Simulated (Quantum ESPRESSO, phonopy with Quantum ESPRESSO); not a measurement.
# NaH (Fm-3m): phonons against volume, part 7 of 8

Which modes of NaH drive its thermal expansion?

Quantum ESPRESSO 7.5; DFT PBEsol, scalar-relativistic, plane waves, GBRV ultrasoft pseudopotentials.

So far. Step 17 (Ground state at this cell, V/V0 1.03): The run ends at a pressure of -0.67 GPa. Step 18 (Zone-centre response): The Born charges sum to zero within 3.2e-4 e; the rest is removed before use. Acoustic frequencies in this log differ from zero by the error of the sum rule, which ph.x does not impose. This version of ph.x has a suspected fault in its gradient-corrected response, so the tensors carry some doubt.

## Step 19: Forces on a displaced cell

One atom (for the harmonic constants) or a pair of atoms (for the cubic ones) is moved by a few hundredths of an ångström; the forces on all atoms give a column of force constants. The threshold is tight because the forces are small.

System of this step: NaH. Symmetry: Imm2, No. 44, orthorhombic system. Conventional cell: a = 6.847 Å, b = 9.683 Å, c = 6.847 Å, α = 90.00°, β = 90.00°, γ = 90.00°. Nearest to Na lie 6 H at 2.41 to 2.43 Å. Nearest to Na lie 6 H at 2.42 Å. Nearest to H lie 6 Na at 2.42 Å. Farther neighbours are not listed.

Contents of disp-00001.in:

```
&control
   calculation = 'scf'
   prefix = 'x'
   outdir = './tmp'
   pseudo_dir = './pseudo'
   tprnfor = .true.
   disk_io = 'none'
/
&system
   ibrav = 0
   nat = 16
   ntyp = 2
   ecutwfc = 45.0
   ecutrho = 270.0
   occupations = 'fixed'
   nbnd = 42
/
&electrons
   conv_thr = 1.0d-11
   mixing_beta = 0.7
   electron_maxstep = 100
/
ATOMIC_SPECIES
 Na     22.9898  Na.upf
 H       1.0080  H.upf
CELL_PARAMETERS angstrom
     0.000000000    4.841567826    4.841567826
     4.841567826    0.000000000    4.841567826
     4.841567826    4.841567826    0.000000000
ATOMIC_POSITIONS crystal
 Na     0.002920983   0.000000000   0.000000000
 Na     0.500000000   0.000000000   0.000000000
 Na     0.000000000   0.500000000   0.000000000
 Na     0.500000000   0.500000000   0.000000000
 Na     0.000000000   0.000000000   0.500000000
 Na     0.500000000   0.000000000   0.500000000
 Na     0.000000000   0.500000000   0.500000000
 Na     0.500000000   0.500000000   0.500000000
 H      0.250000000   0.250000000   0.250000000
 H      0.750000000   0.250000000   0.250000000
 H      0.250000000   0.750000000   0.250000000
 H      0.750000000   0.750000000   0.250000000
 H      0.250000000   0.250000000   0.750000000
 H      0.750000000   0.250000000   0.750000000
 H      0.250000000   0.750000000   0.750000000
 H      0.750000000   0.750000000   0.750000000
K_POINTS automatic
 3 3 3 0 0 0
```

The run is started by

```sh
> OMP_NUM_THREADS=1 mpirun -n 4 pw.x -nk 4 -in disp-00001.in > disp-00001.out
```

The log of the run:

```text
[banner, memory and clock lines left out]
Program PWSCF v.7.5

     Message from routine setup:
     using ibrav=0 with symmetry is DISCOURAGED, use correct ibrav instead

     G-vector sticks info

     bravais-lattice index     =            0
     lattice parameter (alat)  =      12.9390  a.u.
     unit-cell volume          =    1531.7386 (a.u.)^3
     number of atoms/cell      =           16
     number of atomic types    =            2
     number of electrons       =        80.00
[...]
atom    1 type  1   force =    -0.00000000   -0.00116506   -0.00116506
     atom    2 type  1   force =     0.00000000    0.00048230    0.00048230
     atom    3 type  1   force =     0.00031329   -0.00005017    0.00016891
[...]
atom   15 type  2   force =     0.00000083    0.00008246    0.00008246
     atom   16 type  2   force =     0.00000121   -0.00003134   -0.00003134

     Total force =     0.001966     Total SCF correction =     0.000000
     Message from routine punch:
     Nothing written, as per user request (disk_io='none')
[key lines of the parts left out:]
!    total energy              =    -770.74279711 Ry
convergence has been achieved in  11 iterations
```

Wall time 25 s (4 MPI ranks of Intel Xeon at 2.70GHz, shared host); 99 s of CPU time.

## Step 20: Lattice dynamics at this volume, V/V0 1.03

This step: DFT PBEsol, scalar-relativistic, plane waves, GBRV ultrasoft pseudopotentials (phonopy with Quantum ESPRESSO 4.10.0 / 7.5).

Wall time 26 s (8 threads); 3.4 min of CPU time.

Phonopy, LO-TO term from ph.x's tensors. Phonon branches along the path, in cm⁻¹:

| point | branch 1 | branch 2 | branch 3 | branch 4 | branch 5 | branch 6 |
| --- | --- | --- | --- | --- | --- | --- |
| Γ | 0 | 0 | 0 | 491 | 491 | 872 |
| X | 136 | 136 | 196 | 655 | 655 | 816 |
| U | 130 | 174 | 186 | 629 | 717 | 760 |
| jump to K | 130 | 174 | 186 | 629 | 717 | 760 |
| Γ | 0 | 0 | 0 | 491 | 491 | 872 |
| L | 119 | 119 | 234 | 560 | 560 | 856 |
| W | 150 | 174 | 174 | 665 | 725 | 725 |
| X | 136 | 136 | 196 | 655 | 655 | 816 |

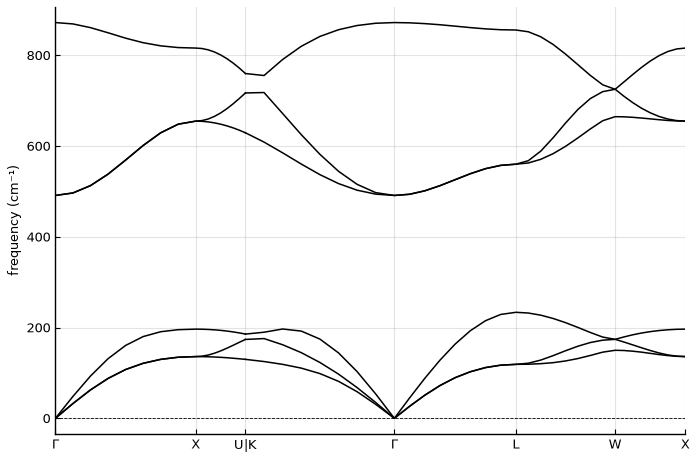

Phonon branches along the path.

No mode is imaginary beyond numerical noise along the path. The highest zone-centre mode (no LO–TO term) moved by -5.6 % for a volume change of +3.0 %.

The time given is that of the 2 pw.x runs on displaced cells behind this step.

## Step 21: Self-consistent run, V/V0 0.97

A tight ground state at this cell gives the energy of this member; its pressure is the stress at this cutoff, which can carry an offset from the finite basis.

This step: DFT PBEsol, scalar-relativistic, plane waves, GBRV ultrasoft pseudopotentials (Quantum ESPRESSO 7.5).

System of this step: NaH. It takes space group Fm-3m (No. 225, cubic). Conventional cell: a = 4.746 Å, b = 4.746 Å, c = 4.746 Å, α = 90.00°, β = 90.00°, γ = 90.00°. Nearest to Na lie 6 H at 2.37 Å. Nearest to H lie 6 Na at 2.37 Å. Farther neighbours are not listed.

Contents of scf.in:

```
&control
   calculation = 'scf'
   prefix = 'x'
   outdir = './tmp'
   pseudo_dir = './pseudo'
   tprnfor = .true.
   tstress = .true.
/
&system
   ibrav = 0
   nat = 2
   ntyp = 2
   ecutwfc = 45.0
   ecutrho = 270.0
   occupations = 'fixed'
   nbnd = 7
/
&electrons
   conv_thr = 1.0d-12
   mixing_beta = 0.7
   electron_maxstep = 100
/
ATOMIC_SPECIES
 Na     22.9898  Na.upf
 H       1.0080  H.upf
CELL_PARAMETERS angstrom
     0.000000000    2.372834935    2.372834935
     2.372834935    0.000000000    2.372834935
     2.372834935    2.372834935    0.000000000
ATOMIC_POSITIONS crystal
 Na     0.000000000   0.000000000   0.000000000
 H      0.500000000   0.500000000   0.500000000
K_POINTS automatic
 8 8 8 0 0 0
```

The run is started by

```sh
> OMP_NUM_THREADS=1 mpirun -n 8 pw.x -nk 8 -in scf.in > scf.out
```

The log of the run:

```text
[banner, memory and clock lines left out]
Program PWSCF v.7.5

     Message from routine setup:
     using ibrav=0 with symmetry is DISCOURAGED, use correct ibrav instead

     G-vector sticks info

     bravais-lattice index     =            0
     lattice parameter (alat)  =       6.3413  a.u.
     unit-cell volume          =     180.3139 (a.u.)^3
     number of atoms/cell      =            2
     number of atomic types    =            2
     number of electrons       =        10.00
[...]
atom    2 type  2   force =    -0.00000000    0.00000000    0.00000000

     Total force =     0.000000     Total SCF correction =     0.000000

     Computing stress (Cartesian axis) and pressure

          total   stress  (Ry/bohr**3)                   (kbar)     P=        7.78
   0.00005289  -0.00000000   0.00000000            7.78       -0.00        0.00
  -0.00000000   0.00005289   0.00000000           -0.00        7.78        0.00
   0.00000000   0.00000000   0.00005289            0.00        0.00        7.78

     XML data file, charge density, pseudopotentials, collected wavefunctions
[key lines of the parts left out:]
!    total energy              =     -96.34280137 Ry
convergence has been achieved in   9 iterations
```

Wall time 2.8 s (8 MPI ranks); 20 s of CPU time.

The run ends at a pressure of 0.78 GPa.

## Step 22: Born charges and dielectric tensor

In a polar crystal the Born charges and ε∞ give the long-range dipole term that a finite supercell misses. They are those of this k-mesh and were not tested on a denser one; where the gap is small they converge slowly, and the LO modes with them.

Contents of ph.in:

```
phonons
&inputph
   prefix = 'x'
   outdir = './tmp'
   fildyn = 'x.dyn'
   tr2_ph = 1.0d-18
   epsil = .true.
/
0.000000000 0.000000000 0.000000000
```

scf.in is that of step 21.

The run is started by

```sh
> OMP_NUM_THREADS=1 mpirun -n 8 ph.x -nk 8 -in ph.in > ph.out
```

The log of the run:

```text
[banner, memory and clock lines left out]
Program PHONON v.7.5

     ./tmp/x.save/

     IMPORTANT: XC functional enforced from input :
     Exchange-correlation= PBESOL
                           (   1   4  10   8   0   0   0)
     Any further DFT definition will be discarded
     Please, verify this is what you really want

     G-vector sticks info

     Reading collected, re-writing distributed wavefunctions in ./tmp/

     Number and degeneracy of irreps per q-point
       N         xq(1)         xq(2)         xq(3)   N irreps
[...]
freq (    1) =      -0.662998 [THz] =     -22.115234 [cm-1]
     freq (    2) =      -0.662998 [THz] =     -22.115234 [cm-1]
     freq (    3) =      -0.662998 [THz] =     -22.115234 [cm-1]
     freq (    4) =      16.460175 [THz] =     549.052340 [cm-1]
     freq (    5) =      16.460175 [THz] =     549.052340 [cm-1]
     freq (    6) =      16.460175 [THz] =     549.052340 [cm-1]
 **************************************************************************

     Mode symmetry, O_h (m-3m)  point group:

     freq (   1-   3) =        -22.1  [cm-1]   --> T_1u G_15  G_4- I
     freq (   4-   6) =        549.1  [cm-1]   --> T_1u G_15  G_4- I
```

It took 22 s on 8 MPI ranks; 2.9 min of CPU time.

ε∞:

```
3.27 0.00 0.00
0.00 3.27 0.00
0.00 0.00 3.27
```

The Born charges sum to zero within 3.4e-4 e; the rest is removed before use. Acoustic frequencies in this log differ from zero by the error of the sum rule, which ph.x does not impose. This version of ph.x has a suspected fault in its gradient-corrected response, so the tensors carry some doubt.

## Step 23: A displaced supercell

One atom (for the harmonic constants) or a pair of atoms (for the cubic ones) is moved by a few hundredths of an ångström; the forces on all atoms give a column of force constants. The threshold is tight because the forces are small.

System of this step: NaH. The structure is orthorhombic, space group Imm2 (No. 44). Conventional cell: a = 6.711 Å, b = 9.491 Å, c = 6.711 Å, α = 90.00°, β = 90.00°, γ = 90.00°. Nearest to Na lie 6 H at 2.36 to 2.39 Å. Na has 6 H at 2.37 Å nearest. Nearest to Na lie 6 H at 2.37 Å. H has 6 Na at 2.37 Å nearest. Farther neighbours are not listed.

Changes to disp-00001.in since step 19:

```diff
@@ -26,7 +26,7 @@
 CELL_PARAMETERS angstrom
-     0.000000000    4.841567826    4.841567826
-     4.841567826    0.000000000    4.841567826
-     4.841567826    4.841567826    0.000000000
+     0.000000000    4.745669870    4.745669870
+     4.745669870    0.000000000    4.745669870
+     4.745669870    4.745669870    0.000000000
 ATOMIC_POSITIONS crystal
- Na     0.002920983   0.000000000   0.000000000
+ Na     0.002980008   0.000000000   0.000000000
  Na     0.500000000   0.000000000   0.000000000
```

The run is started by

```sh
> OMP_NUM_THREADS=1 mpirun -n 4 pw.x -nk 4 -in disp-00001.in > disp-00001.out
```

The log of the run:

```text
[banner, memory and clock lines left out]
Program PWSCF v.7.5

     Message from routine setup:
     using ibrav=0 with symmetry is DISCOURAGED, use correct ibrav instead

     G-vector sticks info

     bravais-lattice index     =            0
     lattice parameter (alat)  =      12.6827  a.u.
     unit-cell volume          =    1442.5111 (a.u.)^3
     number of atoms/cell      =           16
     number of atomic types    =            2
     number of electrons       =        80.00
[...]
atom    1 type  1   force =     0.00000000   -0.00135317   -0.00135317
     atom    2 type  1   force =     0.00000000    0.00052736    0.00052736
     atom    3 type  1   force =     0.00033558   -0.00005859    0.00019162
[...]
atom   15 type  2   force =     0.00000133    0.00008000    0.00008000
     atom   16 type  2   force =     0.00000137   -0.00003450   -0.00003450

     Total force =     0.002251     Total SCF correction =     0.000001
     Message from routine punch:
     Nothing written, as per user request (disk_io='none')
[key lines of the parts left out:]
!    total energy              =    -770.74239731 Ry
convergence has been achieved in  10 iterations
```

Run time: 26 s. Hardware: 4 MPI ranks.

## Step 24: Phonons, V/V0 0.97

This step: DFT PBEsol, scalar-relativistic, plane waves, GBRV ultrasoft pseudopotentials (phonopy with Quantum ESPRESSO 4.10.0 / 7.5).

Run time: 32 s. Hardware: 8 threads; 3.8 min of CPU time.

Phonopy, LO-TO term from ph.x's tensors. Phonon branches along the path, in cm⁻¹:

| point | branch 1 | branch 2 | branch 3 | branch 4 | branch 5 | branch 6 |
| --- | --- | --- | --- | --- | --- | --- |
| Γ | 0 | 0 | 0 | 551 | 551 | 913 |
| X | 143 | 143 | 214 | 706 | 706 | 859 |
| U | 139 | 185 | 200 | 681 | 764 | 805 |
| jump to K | 139 | 185 | 200 | 681 | 764 | 805 |
| Γ | 0 | 0 | 0 | 551 | 551 | 913 |
| L | 131 | 131 | 246 | 614 | 614 | 897 |
| W | 162 | 186 | 186 | 714 | 772 | 772 |
| X | 143 | 143 | 214 | 706 | 706 | 859 |

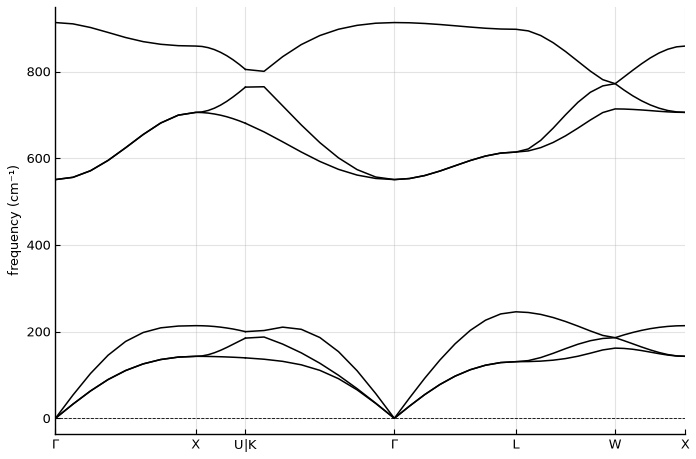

Phonon branches along the path.

No mode is imaginary beyond numerical noise along the path. The highest zone-centre mode (no LO–TO term) moved by +5.9 % for a volume change of -3.0 %.

The time given is that of the 2 pw.x runs on displaced cells behind this step.

## Step 25: Self-consistent run, V/V0 1.05

A tight ground state at this cell gives the energy of this member; its pressure is the stress at this cutoff, which can carry an offset from the finite basis.

This step: DFT PBEsol, scalar-relativistic, plane waves, GBRV ultrasoft pseudopotentials (Quantum ESPRESSO 7.5).

System of this step: NaH. It takes space group Fm-3m (No. 225, cubic). Conventional cell: a = 4.873 Å, b = 4.873 Å, c = 4.873 Å, α = 90.00°, β = 90.00°, γ = 90.00°. Na has 6 H at 2.44 Å nearest. Nearest to H lie 6 Na at 2.44 Å. Farther neighbours are not listed.

Changes to scf.in since step 22:

```diff
@@ -26,5 +26,5 @@
 CELL_PARAMETERS angstrom
-     0.000000000    2.372834935    2.372834935
-     2.372834935    0.000000000    2.372834935
-     2.372834935    2.372834935    0.000000000
+     0.000000000    2.436352083    2.436352083
+     2.436352083    0.000000000    2.436352083
+     2.436352083    2.436352083    0.000000000
 ATOMIC_POSITIONS crystal
```

The run is started by

```sh
> OMP_NUM_THREADS=1 mpirun -n 8 pw.x -nk 8 -in scf.in > scf.out
```

The log of the run:

```text
[banner, memory and clock lines left out]
Program PWSCF v.7.5

     Message from routine setup:
     using ibrav=0 with symmetry is DISCOURAGED, use correct ibrav instead

     G-vector sticks info

     bravais-lattice index     =            0
     lattice parameter (alat)  =       6.5111  a.u.
     unit-cell volume          =     195.1851 (a.u.)^3
     number of atoms/cell      =            2
     number of atomic types    =            2
     number of electrons       =        10.00
[...]
atom    2 type  2   force =     0.00000000    0.00000000   -0.00000000

     Total force =     0.000000     Total SCF correction =     0.000000

     Computing stress (Cartesian axis) and pressure

          total   stress  (Ry/bohr**3)                   (kbar)     P=      -10.70
  -0.00007277   0.00000000   0.00000000          -10.70        0.00        0.00
   0.00000000  -0.00007277   0.00000000            0.00      -10.70        0.00
   0.00000000   0.00000000  -0.00007277            0.00        0.00      -10.70

     XML data file, charge density, pseudopotentials, collected wavefunctions
[key lines of the parts left out:]
!    total energy              =     -96.34264390 Ry
convergence has been achieved in   9 iterations
```

Elapsed: 3.3 s, on 8 MPI ranks.

The run ends at a pressure of -1.07 GPa.

## Step 26: Zone-centre response

In a polar crystal the Born charges and ε∞ give the long-range dipole term that a finite supercell misses. They are those of this k-mesh and were not tested on a denser one; where the gap is small they converge slowly, and the LO modes with them.

ph.in is that of step 22.

scf.in is that of step 25.

The run is started by

```sh
> OMP_NUM_THREADS=1 mpirun -n 8 ph.x -nk 8 -in ph.in > ph.out
```

The log of the run:

```text
[banner, memory and clock lines left out]
Program PHONON v.7.5

     ./tmp/x.save/

     IMPORTANT: XC functional enforced from input :
     Exchange-correlation= PBESOL
                           (   1   4  10   8   0   0   0)
     Any further DFT definition will be discarded
     Please, verify this is what you really want

     G-vector sticks info

     Reading collected, re-writing distributed wavefunctions in ./tmp/

     Number and degeneracy of irreps per q-point
       N         xq(1)         xq(2)         xq(3)   N irreps
[...]
freq (    1) =      -0.683622 [THz] =     -22.803186 [cm-1]
     freq (    2) =      -0.683622 [THz] =     -22.803186 [cm-1]
     freq (    3) =      -0.683622 [THz] =     -22.803186 [cm-1]
     freq (    4) =      14.094614 [THz] =     470.145718 [cm-1]
     freq (    5) =      14.094614 [THz] =     470.145718 [cm-1]
     freq (    6) =      14.094614 [THz] =     470.145718 [cm-1]
 **************************************************************************

     Mode symmetry, O_h (m-3m)  point group:

     freq (   1-   3) =        -22.8  [cm-1]   --> T_1u G_15  G_4- I
     freq (   4-   6) =        470.1  [cm-1]   --> T_1u G_15  G_4- I
```

Wall time 27 s (8 MPI ranks).

The Born charges sum to zero within 3.3e-4 e; the rest is removed before use. Acoustic frequencies in this log differ from zero by the error of the sum rule, which ph.x does not impose. This version of ph.x has a suspected fault in its gradient-corrected response, so the tensors carry some doubt.

## Step 27: A displaced supercell

One atom (for the harmonic constants) or a pair of atoms (for the cubic ones) is moved by a few hundredths of an ångström; the forces on all atoms give a column of force constants. The threshold is tight because the forces are small.

System of this step: NaH. Symmetry: Imm2, No. 44, orthorhombic system. Conventional cell: a = 6.891 Å, b = 9.745 Å, c = 6.891 Å, α = 90.00°, β = 90.00°, γ = 90.00°. Nearest to Na lie 6 H at 2.42 to 2.45 Å. Na has 6 H at 2.44 Å nearest. Nearest to Na lie 6 H at 2.44 Å. H has 6 Na at 2.44 Å nearest. Farther neighbours are not listed.

Changes to disp-00001.in since step 23:

```diff
@@ -26,7 +26,7 @@
 CELL_PARAMETERS angstrom
-     0.000000000    4.745669870    4.745669870
-     4.745669870    0.000000000    4.745669870
-     4.745669870    4.745669870    0.000000000
+     0.000000000    4.872704166    4.872704166
+     4.872704166    0.000000000    4.872704166
+     4.872704166    4.872704166    0.000000000
 ATOMIC_POSITIONS crystal
- Na     0.002980008   0.000000000   0.000000000
+ Na     0.002902318   0.000000000   0.000000000
  Na     0.500000000   0.000000000   0.000000000
```

The run is started by

```sh
> OMP_NUM_THREADS=1 mpirun -n 4 pw.x -nk 4 -in disp-00001.in > disp-00001.out
```

The log of the run:

```text
[banner, memory and clock lines left out]
Program PWSCF v.7.5

     Message from routine setup:
     using ibrav=0 with symmetry is DISCOURAGED, use correct ibrav instead

     G-vector sticks info

     bravais-lattice index     =            0
     lattice parameter (alat)  =      13.0222  a.u.
     unit-cell volume          =    1561.4811 (a.u.)^3
     number of atoms/cell      =           16
     number of atomic types    =            2
     number of electrons       =        80.00
[...]
atom    1 type  1   force =     0.00000000   -0.00110953   -0.00110953
     atom    2 type  1   force =    -0.00000000    0.00046874    0.00046874
     atom    3 type  1   force =     0.00030657   -0.00004763    0.00016207
[...]
atom   15 type  2   force =     0.00000068    0.00008307    0.00008307
     atom   16 type  2   force =     0.00000117   -0.00003036   -0.00003036

     Total force =     0.001884     Total SCF correction =     0.000001
     Message from routine punch:
     Nothing written, as per user request (disk_io='none')
[key lines of the parts left out:]
!    total energy              =    -770.74112972 Ry
convergence has been achieved in  10 iterations
```

Wall time 30 s (4 MPI ranks).

## Step 28: Phonons, V/V0 1.05

This step: DFT PBEsol, scalar-relativistic, plane waves, GBRV ultrasoft pseudopotentials (phonopy with Quantum ESPRESSO 4.10.0 / 7.5).

Elapsed: 33 s, on 8 threads; 4.2 min of CPU time.

(Part 7 of 8 ends here.)

[Logs are printed without paths, hosts, clocks, repeated set-up lines and the standing remarks that a program may print on its own settings, such as how far it seeks lower states.]

[Hosts, paths, dates, database ids (printed as entryN), source tags and the programs' standing remarks are cut or masked in the printed files.]

[A step with changed settings may run another functional than the one named; its input shows which.]

[Of the runs on displaced cells, only some may be shown.]
